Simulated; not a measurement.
# Infrared lines of KMgF₃

KMgF₃ in the cubic space group Pm3̄m, with a = 3.909 Å. Zone-centre modes computed with LDA by linear response (a plane-wave cutoff of 420 eV and 6 × 6 × 6 k-points), at the computed lattice constants. Each line is drawn with a width of 6 cm⁻¹, chosen for the plot; the lines are those of transverse modes, and the longitudinal ones of polar modes lie higher.

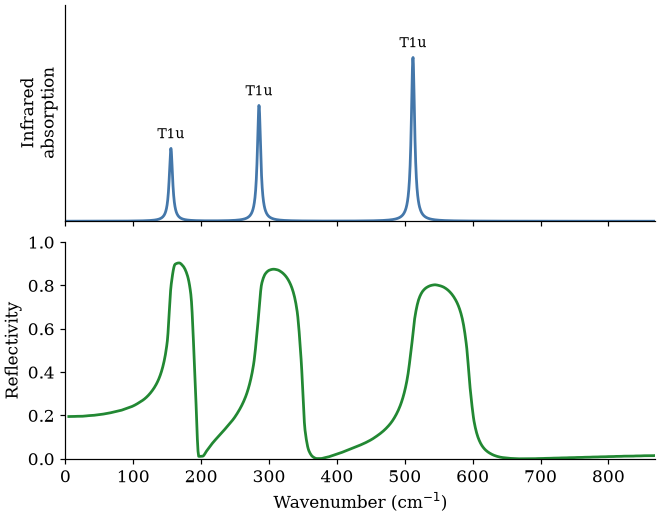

Of the 15 modes at the zone centre three are acoustic. The other 12 lie at four frequencies. The strongest infrared line is the T1u one at 512.0 cm⁻¹. The vibrations raise the dielectric constant from 2.16 (electrons alone) to 6.65. More than 80 % of the light is reflected from about 155 to 180 cm⁻¹, from about 290 to 330 cm⁻¹ and from about 540 to 550 cm⁻¹: reststrahlen bands. The reflectivity treats each mode as an oscillator whose damping is assumed to be 2 % of its frequency.

Measured cost: 46 s on 4 threads of AMD EPYC (Zen 3), shared host (DFPT phonons, LDA, KMgF3, 5 atoms, k-mesh 6×6×6, cutoff 420 eV).
